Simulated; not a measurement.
# PH+ (doublet): one geometry, many settings at distance P1–H2 = 1.304 Å

What do other methods and options give for PH+ (doublet) at this geometry, and how long do they take?

The runs use an electronic-structure code, Gaussian basis; the settings change from run to run.

27 further runs of the same task are left out: 1 for a known fault of the program, 20 that didn't finish, 6 set aside as unsound or not needed.

### Step 1. What is computed

The geometry derives from a PBE0/def2-TZVP stationary point (not a proven minimum). One bond is set to the value named and the two fragments are kept rigid.

2 atoms, charge 1, spin multiplicity 2.

Atoms are counted from 1 here; the program's logs count them from 0.

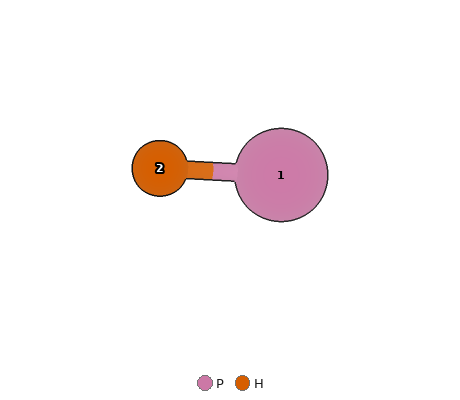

The geometry (phosphorus pink, hydrogen orange); atoms are numbered from 1 in the order of the file.

### Step 2. MP2 on UHF/cc-pVDZ

Contents of in.yaml:

```yaml
crystal:
  periodic: [false, false, false]
  atoms:
    - {symbol: P, position_ang: [0.000000, 0.000000, 0.000000]}
    - {symbol: H, position_ang: [0.000000, 0.000000, 1.304000]}
basis:
  gaussian: {orbitals: cc-pVDZ}
total_charge: 1
magnetization: {spin_polarized: true, initial_magnetization: 1}
correlation: {method: mp2, electrons: outside_noble_gas}
output: {forces: true}
```

On the command line:

```bash
$ dft run in.yaml --threads 1 --pin off --events-out ev --progress --plain --max-ram 2393MiB
```

The log of the run:

```text
Functional definition: HF
  name "HF"
  cite "Fock, Z. Phys. 61, 126 (1930) doi:10.1007/BF01340294"
  parent pbe
  exchange = exact_x
  correlation = 0
236 factors; integrals over basis functions are off by at most 1.1e-3 eV
mean field evaluation 1: about -9276.7186 eV, gradient 5.4e0 eV
mean field evaluation 2: about -9276.7196 eV, gradient 5.4e0 eV
mean field evaluation 4: about -9276.9962 eV, gradient 3.5e-1 eV
mean field evaluation 8: about -9276.9980 eV, gradient 1.6e-6 eV
mean field evaluation 16: about -9276.9980 eV, gradient 2.5e-6 eV
mean field evaluation 32: about -9276.9966 eV, gradient 4.3e-2 eV
mean field -9276.99802292 eV, -340.9233891673 hartree, gradient 6.5e-7 eV, S^2 0.762695; 4 other end points of the search recorded, 0 dependent functions left out
5 core orbitals not correlated: weight in the atoms' cores, before any rotation towards them, 1.000 or more for the frozen orbitals, at most 0.000 for the correlated occupied ones
reference -9276.99802292 eV, -340.9233891673 hartree; 3, 2 occupied and 15, 16 virtual orbitals, 236 factors
second order -1.90603293 eV of doubles, -0.00000000 eV of singles
the calculation of the forces begins
Total energy: -9278.90405586 eV, -340.9934345857 hartree
Atom 0 at     0.000000     0.000000     0.000000 Å, force     0.000000    -0.000000    -3.850972 eV/Å
Atom 1 at     0.000000     0.000000     1.304000 Å, force    -0.000000     0.000000     3.850972 eV/Å
Dipole moment:     0.000000     0.000000     0.166423 e Å
```

Run time: 0.21 s. Hardware: 1 thread of Arm Neoverse V1, shared host.

From the report: ⟨S²⟩ of the determinant 0.763 (pure doublet: 0.75).

### Step 3. MRCISD+Q(relaxed)(3,3)/6-31G

Contents of in.yaml:

```yaml
crystal:
  periodic: [false, false, false]
  atoms:
    - {symbol: P, position_ang: [0.000000, 0.000000, 0.000000]}
    - {symbol: H, position_ang: [0.000000, 0.000000, 1.304000]}
basis:
  gaussian: {orbitals: 6-31G}
total_charge: 1
magnetization: {spin_polarized: false, initial_magnetization: 1}
hamiltonian: {pseudopotentials: {relativity: scalar}}
correlation: {method: fic_mrcisd_q_relaxed, electrons: all, active_space: {window: {electrons: 3, orbitals: 3}}}
```

Launched as before.

The log of the run, cut to the lines that bear on the results:

```text
Functional definition: HF
  name "HF"
  cite "Fock, Z. Phys. 61, 126 (1930) doi:10.1007/BF01340294"
  parent pbe
[...]
175 factors; integrals over basis functions are off by at most 1.9e-4 eV
[...]
mean field -9295.56231359 eV, -341.6056142659 hartree, gradient 1.3e-6 eV, S^2 0.750000; 2 other end points of the search recorded, 0 dependent functions left out
reference -9295.56231359 eV, -341.6056142659 hartree; 8, 7 occupied and 7, 8 virtual orbitals, 175 factors
state -9296.02039395 eV, -341.6224484087 hartree
contracted CI cycle   1: correlation 0.00000000 eV, 0.0000000000 hartree, residual 7.22e0 eV
contracted CI cycle   2: correlation -0.71533290 eV, -0.0262879993 hartree, residual 2.46e0 eV
contracted CI cycle   3: correlation -0.78225775 eV, -0.0287474422 hartree, residual 6.89e-1 eV
contracted CI cycle   4: correlation -0.79180884 eV, -0.0290984383 hartree, residual 3.91e-1 eV
[...]
contracted CI cycle   2: correlation -0.82338519 eV, -0.0302588477 hartree, residual 2.21e0 eV
contracted CI cycle   3: correlation -0.86951401 eV, -0.0319540504 hartree, residual 5.77e-1 eV
contracted CI cycle   4: correlation -0.87425812 eV, -0.0321283934 hartree, residual 1.69e-1 eV
contracted CI cycle   5: correlation -0.87482657 eV, -0.0321492835 hartree, residual 7.32e-2 eV
contracted CI cycle   6: correlation -0.87495430 eV, -0.0321539773 hartree, residual 3.87e-2 eV
contracted CI cycle   7: correlation -0.87498272 eV, -0.0321550218 hartree, residual 1.49e-2 eV
contracted CI cycle   8: correlation -0.87498633 eV, -0.0321551544 hartree, residual 5.00e-3 eV
contracted CI cycle   9: correlation -0.87498660 eV, -0.0321551645 hartree, residual 1.01e-3 eV
state -9295.94315332 eV, -341.6196098679 hartree; corrected -9296.83613750 eV, -341.6524264312 hartree
state -9296.02039395 eV, -341.6224484087 hartree; corrected -9296.83945471 eV, -341.6525483367 hartree
Total energy: -9296.83945471 eV, -341.6525483367 hartree
Relativity: scalar
```

Run time: 0.87 s. Hardware: 1 thread of Arm Neoverse V1, shared host.

From the report: 5 determinants; active occupations 1.98, 1.00, 0.02.

### Step 4. MRCISD+Q(relaxed)(3,7)/6-31++G**

Contents of in.yaml:

```yaml
crystal:
  periodic: [false, false, false]
  atoms:
    - {symbol: P, position_ang: [0.000000, 0.000000, 0.000000]}
    - {symbol: H, position_ang: [0.000000, 0.000000, 1.304000]}
basis:
  gaussian: {orbitals: "6-31++G**"}
total_charge: 1
magnetization: {spin_polarized: false, initial_magnetization: 1}
correlation: {method: fic_mrcisd_q_relaxed, electrons: valence, active_space: {window: {electrons: 3, orbitals: 7}}}
```

The command is unchanged.

The log of the run, cut to the lines that bear on the results:

```text
Functional definition: HF
  name "HF"
  cite "Fock, Z. Phys. 61, 126 (1930) doi:10.1007/BF01340294"
  parent pbe
[...]
251 factors; integrals over basis functions are off by at most 1.7e-3 eV
[...]
mean field -9276.41301757 eV, -340.9018906170 hartree, gradient 1.3e-6 eV, S^2 0.750000; 2 other end points of the search recorded, 0 dependent functions left out
reference -9276.41301757 eV, -340.9018906170 hartree; 8, 7 occupied and 21, 22 virtual orbitals, 251 factors
state -9277.75019160 eV, -340.9510308563 hartree
contracted CI cycle   1: correlation 0.00000000 eV, 0.0000000000 hartree, residual 9.49e0 eV
contracted CI cycle   2: correlation -1.23725482 eV, -0.0454682758 hartree, residual 1.84e0 eV
contracted CI cycle   3: correlation -1.29976138 eV, -0.0477653496 hartree, residual 6.93e-1 eV
contracted CI cycle   4: correlation -1.30894727 eV, -0.0481029250 hartree, residual 3.17e-1 eV
contracted CI cycle   5: correlation -1.31097406 eV, -0.0481774080 hartree, residual 1.28e-1 eV
contracted CI cycle   6: correlation -1.31128852 eV, -0.0481889643 hartree, residual 4.16e-2 eV
contracted CI cycle   7: correlation -1.31132599 eV, -0.0481903413 hartree, residual 1.62e-2 eV
contracted CI cycle   8: correlation -1.31133189 eV, -0.0481905582 hartree, residual 6.33e-3 eV
contracted CI cycle   9: correlation -1.31133282 eV, -0.0481905924 hartree, residual 2.69e-3 eV
contracted CI cycle  10: correlation -1.31133299 eV, -0.0481905986 hartree, residual 1.14e-3 eV
contracted CI cycle  11: correlation -1.31133302 eV, -0.0481905997 hartree, residual 4.95e-4 eV
state -9277.75019160 eV, -340.9510308563 hartree; corrected -9279.09430385 eV, -341.0004260704 hartree
Total energy: -9279.09430385 eV, -341.0004260704 hartree
```

It took 1.5 s on 1 thread of Arm Neoverse V1, shared host.

From the report: 39 determinants; active occupations 1.92, 0.99, 0.05, 0.01, 0.01, 0.01, 0.00.

### Step 5. CCSDT(Q)/B on ROHF/STO-3G

Contents of in.yaml:

```yaml
crystal:
  periodic: [false, false, false]
  atoms:
    - {symbol: P, position_ang: [0.000000, 0.000000, 0.000000]}
    - {symbol: H, position_ang: [0.000000, 0.000000, 1.304000]}
basis:
  gaussian: {orbitals: STO-3G}
total_charge: 1
magnetization: {spin_polarized: false, initial_magnetization: 1}
correlation: {method: ccsdt_q_b, electrons: valence}
```

Same command.

The log of the run:

```text
Functional definition: HF
  name "HF"
  cite "Fock, Z. Phys. 61, 126 (1930) doi:10.1007/BF01340294"
  parent pbe
  exchange = exact_x
  correlation = 0
144 factors; integrals over basis functions are off by at most 2.2e-8 eV
mean field evaluation 1: about -9175.1378 eV, gradient 1.6e0 eV
mean field evaluation 2: about -9175.1386 eV, gradient 1.6e0 eV
mean field evaluation 4: about -9175.1485 eV, gradient 2.0e-1 eV
mean field evaluation 8: about -9175.1486 eV, gradient 1.1e-6 eV
mean field evaluation 16: about -9175.1486 eV, gradient 1.1e-6 eV
mean field -9175.14861998 eV, -337.1804926451 hartree, gradient 1.1e-6 eV, S^2 0.750000; 2 other end points of the search recorded, 0 dependent functions left out
mean field evaluation 32: about -9174.0909 eV, gradient 4.5e0 eV
5 core orbitals not correlated: weight in the atoms' cores, before any rotation towards them, 1.000 or more for the frozen orbitals, at most 0.000 for the correlated occupied ones
reference -9175.14861998 eV, -337.1804926451 hartree; 3, 2 occupied and 2, 3 virtual orbitals, 144 factors
second order -0.53744938 eV of doubles, -0.01129171 eV of singles
cycle   1  -0.75194238 eV  change   -2.0e-1 eV  update   4.4e-2
cycle   2  -0.89744957 eV  change   -1.5e-1 eV  update   2.0e-2
cycle   3  -0.89811003 eV  change   -6.6e-4 eV  update   3.3e-3
cycle   4  -0.89905716 eV  change   -9.5e-4 eV  update   1.1e-3
cycle   5  -0.89867510 eV  change    3.8e-4 eV  update   3.2e-4
cycle   6  -0.89876811 eV  change   -9.3e-5 eV  update   5.0e-5
cycle   7  -0.89876281 eV  change    5.3e-6 eV  update   1.1e-5
cycle   8  -0.89876494 eV  change   -2.1e-6 eV  update   4.1e-6
cycle   9  -0.89876359 eV  change    1.3e-6 eV  update   1.3e-6
cycle  10  -0.89876436 eV  change   -7.7e-7 eV  update   2.4e-7
cycle  11  -0.89876406 eV  change    3.0e-7 eV  update   9.0e-8
perturbative correction -0.00035986 eV, -0.0000132247 hartree
Total energy: -9176.04774390 eV, -337.2135348398 hartree
```

It took 0.81 s on 1 thread of Arm Neoverse V1, shared host.

From the report: correlation -0.8991 eV; T1 0.009; largest double amplitude 0.09.

### Step 6. BCCD on ROHF/6-31++G**

Contents of in.yaml:

```yaml
crystal:
  periodic: [false, false, false]
  atoms:
    - {symbol: P, position_ang: [0.000000, 0.000000, 0.000000]}
    - {symbol: H, position_ang: [0.000000, 0.000000, 1.304000]}
basis:
  gaussian: {orbitals: "6-31++G**"}
total_charge: 1
magnetization: {spin_polarized: false, initial_magnetization: 1}
correlation: {method: bccd, electrons: all}
scf: {lower_state_search: full}
```

Launched as before.

The log of the run, cut to the lines that bear on the results:

```text
Functional definition: HF
  name "HF"
  cite "Fock, Z. Phys. 61, 126 (1930) doi:10.1007/BF01340294"
  parent pbe
[...]
251 factors; integrals over basis functions are off by at most 1.7e-3 eV
[...]
mean field -9276.41301757 eV, -340.9018906170 hartree, gradient 1.3e-6 eV, S^2 0.750000; 5 other end points of the search recorded, 0 dependent functions left out
[...]
reference -9276.41301757 eV, -340.9018906170 hartree; 8, 7 occupied and 21, 22 virtual orbitals, 251 factors
second order -2.23300847 eV of doubles, -0.07207367 eV of singles
cycle   1  -2.73630727 eV  change   -4.3e-1 eV  update   5.1e-2
[...]
cycle   9  -2.92094792 eV  change   -2.8e-7 eV  update   4.0e-6
Total energy: -9279.33396548 eV, -341.0092334730 hartree
```

Wall time 0.66 s (1 thread of Arm Neoverse V1, shared host).

From the report: correlation -2.9209 eV; largest double amplitude 0.08.

### Step 7. BCCD(T) on UHF/STO-3G

Contents of in.yaml:

```yaml
crystal:
  periodic: [false, false, false]
  atoms:
    - {symbol: P, position_ang: [0.000000, 0.000000, 0.000000]}
    - {symbol: H, position_ang: [0.000000, 0.000000, 1.304000]}
basis:
  gaussian: {orbitals: STO-3G}
total_charge: 1
magnetization: {spin_polarized: true, initial_magnetization: 1}
correlation: {method: bccd_t, electrons: all, diis_vectors: 4}
output: {forces: true}
```

Launched as before.

The log of the run, cut to the lines that bear on the results:

```text
Functional definition: HF
  name "HF"
  cite "Fock, Z. Phys. 61, 126 (1930) doi:10.1007/BF01340294"
  parent pbe
[...]
102 factors; integrals over basis functions are off by at most 1.7e-5 eV
[...]
mean field -9175.16908084 eV, -337.1812445678 hartree, gradient 2.1e-6 eV, S^2 0.752233; 6 other end points of the search recorded, 0 dependent functions left out
determinant -9175.16908084 eV, -337.1812445678 hartree, with singles and doubles -9176.08160400 eV, -337.2147791754 hartree
determinant -9172.13950495 eV, -337.0699097074 hartree, with singles and doubles -9173.61536555 eV, -337.1241465843 hartree
determinant -9172.10920513 eV, -337.0687962095 hartree, with singles and doubles -9174.11246102 eV, -337.1424145057 hartree
reference -9175.16908084 eV, -337.1812445678 hartree; 8, 7 occupied and 2, 3 virtual orbitals, 102 factors
second order -0.57158414 eV of doubles, -0.00000000 eV of singles
cycle   1  -0.91277792 eV  change   -2.5e-4 eV  update   6.7e-4
[...]
cycle   8  -0.91262698 eV  change    1.2e-7 eV  update   1.0e-7
perturbative correction -0.00141033 eV, -0.0000518288 hartree
[...]
Total energy: -9176.08311815 eV, -337.2148348196 hartree
Atom 0 at     0.000000     0.000000     0.000000 Å, force     0.000000    -0.000000    -5.156924 eV/Å
Atom 1 at     0.000000     0.000000     1.304000 Å, force     0.000000    -0.000000     5.156924 eV/Å
Dipole moment:    -0.000000     0.000000     0.143009 e Å
```

Wall time 0.39 s (1 thread of Arm Neoverse V1, shared host).

From the report: ⟨S²⟩ of the determinant 0.752 (pure doublet: 0.75); correlation -0.9140 eV; largest double amplitude 0.09.

### Step 8. CCSD/6-31G

Contents of in.yaml:

```yaml
crystal:
  periodic: [false, false, false]
  atoms:
    - {symbol: P, position_ang: [0.000000, 0.000000, 0.000000]}
    - {symbol: H, position_ang: [0.000000, 0.000000, 1.304000]}
basis:
  gaussian: {orbitals: 6-31G}
total_charge: 1
magnetization: {spin_polarized: true, initial_magnetization: 1}
hamiltonian: {xc: {name: PBE}}
correlation: {method: ccsd, electrons: outside_noble_gas}
accuracy: high
```

Same command.

The log of the run, cut to the lines that bear on the results:

```text
Functional definition: PBE
  name "PBE"
  cite "Perdew, Burke & Ernzerhof, Phys. Rev. Lett. 77, 3865 (1996) doi:10.1103/PhysRevLett.77.3865"
  parent pbe
[...]
280 factors; integrals over basis functions are off by at most 3.1e-9 eV
[...]
mean field -9286.88081193 eV, -341.2865749646 hartree, gradient 1.9e-8 eV, S^2 0.750617; 4 other end points of the search recorded, 0 dependent functions left out
5 core orbitals not correlated: weight in the atoms' cores, before any rotation towards them, 1.000 or more for the frozen orbitals, at most 0.000 for the correlated occupied ones
reference -9275.51801405 eV, -340.8689998443 hartree; 3, 2 occupied and 7, 8 virtual orbitals, 280 factors
second order -0.79556995 eV of doubles, -0.05636956 eV of singles
cycle   1  -1.08564086 eV  change   -2.4e-1 eV  update   4.4e-2
[...]
cycle  18  -1.22426011 eV  change   2.2e-10 eV  update  1.4e-10
Total energy: -9276.74227416 eV, -340.9139905736 hartree
```

Wall time 1.4 s (1 thread of Arm Neoverse V1, shared host).

From the report: ⟨S²⟩ of the determinant 0.751 (pure doublet: 0.75); correlation -1.2243 eV; T1 0.014; largest double amplitude 0.08. The orbitals are Kohn-Sham ones, so correlation energy and T1 don't compare with those on Hartree-Fock orbitals.

### Step 9. CCSD(T) on UHF/6-31G*

Contents of in.yaml:

```yaml
crystal:
  periodic: [false, false, false]
  atoms:
    - {symbol: P, position_ang: [0.000000, 0.000000, 0.000000]}
    - {symbol: H, position_ang: [0.000000, 0.000000, 1.304000]}
basis:
  gaussian: {orbitals: "6-31G*"}
total_charge: 1
magnetization: {spin_polarized: true, initial_magnetization: 1}
correlation: {method: ccsd_t, electrons: outside_noble_gas}
scf: {lower_state_search: off}
output: {forces: true}
```

The command is unchanged.

The log of the run, cut to the lines that bear on the results:

```text
Functional definition: HF
  name "HF"
  cite "Fock, Z. Phys. 61, 126 (1930) doi:10.1007/BF01340294"
  parent pbe
[...]
197 factors; integrals over basis functions are off by at most 8.2e-4 eV
[...]
mean field -9276.45658265 eV, -340.9034916042 hartree, gradient 2.7e-6 eV, S^2 0.760719; 0 other end points of the search recorded, 0 dependent functions left out
5 core orbitals not correlated: weight in the atoms' cores, before any rotation towards them, 1.000 or more for the frozen orbitals, at most 0.000 for the correlated occupied ones
reference -9276.45658265 eV, -340.9034916042 hartree; 3, 2 occupied and 13, 14 virtual orbitals, 197 factors
second order -1.65226357 eV of doubles, -0.00000000 eV of singles
cycle   1  -2.06099448 eV  change   -4.1e-1 eV  update   5.3e-2
[...]
cycle  13  -2.27663120 eV  change   -4.2e-8 eV  update   3.3e-8
perturbative correction -0.03713144 eV, -0.0013645554 hartree
[...]
Total energy: -9278.77034530 eV, -340.9885208132 hartree
Atom 0 at     0.000000     0.000000     0.000000 Å, force    -0.000000    -0.000000    -3.790672 eV/Å
Atom 1 at     0.000000     0.000000     1.304000 Å, force    -0.000000     0.000000     3.790672 eV/Å
Dipole moment:     0.000000     0.000000     0.161155 e Å
Checks for a lower state left out: starts, cluster_reference, orbital_swaps, neighbouring_geometries, increment
```

Run time: 0.33 s. Hardware: 1 thread of Arm Neoverse V1, shared host.

From the report: ⟨S²⟩ of the determinant 0.761 (pure doublet: 0.75); correlation -2.3138 eV; T1 0.013; largest double amplitude 0.08.

### Step 10. CCSDT(Q) on ROHF/def2-TZVP

Contents of in.yaml:

```yaml
crystal:
  periodic: [false, false, false]
  atoms:
    - {symbol: P, position_ang: [0.000000, 0.000000, 0.000000]}
    - {symbol: H, position_ang: [0.000000, 0.000000, 1.304000]}
basis:
  gaussian: {orbitals: def2-TZVP, point_charges: [{charge: 1.00, position_ang: [3.673, -0.107, 0.050]}]}
total_charge: 1
magnetization: {spin_polarized: false, initial_magnetization: 1}
correlation: {method: ccsdt_q, electrons: outside_noble_gas}
```

The command is unchanged.

The log of the run, cut to the lines that bear on the results:

```text
Functional definition: HF
  name "HF"
  cite "Fock, Z. Phys. 61, 126 (1930) doi:10.1007/BF01340294"
  parent pbe
[...]
475 factors; integrals over basis functions are off by at most 2.1e-7 eV
[...]
mean field -9273.35314720 eV, -340.7894424549 hartree, gradient 5.0e-6 eV, S^2 0.750000; 5 other end points of the search recorded, 0 dependent functions left out
[...]
determinant -9273.35314720 eV, -340.7894424549 hartree, with singles and doubles -9276.54780829 eV, -340.9068440848 hartree
determinant -9273.07454597 eV, -340.7792040487 hartree, with singles and doubles -9276.29592946 eV, -340.8975877085 hartree
determinant -9273.35314720 eV, -340.7894424549 hartree, with singles and doubles -9276.49588070 eV, -340.9049357811 hartree
determinant -9273.07454597 eV, -340.7792040487 hartree, with singles and doubles -9276.24320092 eV, -340.8956499704 hartree
5 core orbitals not correlated: weight in the atoms' cores, before any rotation towards them, 1.000 or more for the frozen orbitals, at most 0.000 for the correlated occupied ones
reference -9273.35314720 eV, -340.7894424549 hartree; 3, 2 occupied and 35, 36 virtual orbitals, 475 factors
second order -2.36756957 eV of doubles, -0.08483974 eV of singles
cycle   1  -2.93090448 eV  change   -4.8e-1 eV  update   5.9e-2
[...]
cycle  16  -3.24415062 eV  change   -6.0e-8 eV  update   2.8e-7
perturbative correction -0.00180694 eV, -0.0000664038 hartree
Total energy: -9276.59910476 eV, -340.9087291952 hartree
```

It took 8 s on 1 thread of Arm Neoverse V1, shared host.

From the report: correlation -3.2460 eV; T1 0.021; largest double amplitude 0.09.

### Step 11. All runs side by side

```tsv
level	correlated	functions	energy (eV)	time
MP2 on UHF/cc-pVDZ	outside noble gas	23	-9278.9041	0.21 s
MRCISD+Q(relaxed)(3,3)/6-31G (relativity set)	all	15	-9296.8395	0.87 s
MRCISD+Q(relaxed)(3,7)/6-31++G**	valence	29	-9279.0943	1.5 s
CCSDT(Q)/B on ROHF/STO-3G	valence	10	-9176.0477	0.81 s
BCCD on ROHF/6-31++G**	all	29	-9279.3340	0.66 s
BCCD(T) on UHF/STO-3G	all	10	-9176.0831	0.39 s
CCSD/6-31G (on PBE orbitals)	outside noble gas	15	-9276.7423	1.4 s
CCSD(T) on UHF/6-31G*	outside noble gas	21	-9278.7703	0.33 s
CCSDT(Q) on ROHF/def2-TZVP (beside a point charge)	outside noble gas	43	-9276.5991	8 s
```

### Step 12. Summary of results

| quantity | value |
| --- | --- |
| runs | 9 |
| quickest | MP2 on UHF/cc-pVDZ, 0.21 s |
| slowest | CCSDT(Q) on ROHF/def2-TZVP (beside a point charge), 8 s |

Total energies in different bases, with other cores or another treatment of relativity can't be set against each other. CCSDT(Q) on ROHF/def2-TZVP (beside a point charge) took 38 times as long as MP2 on UHF/cc-pVDZ; the jobs differ in more than the method.
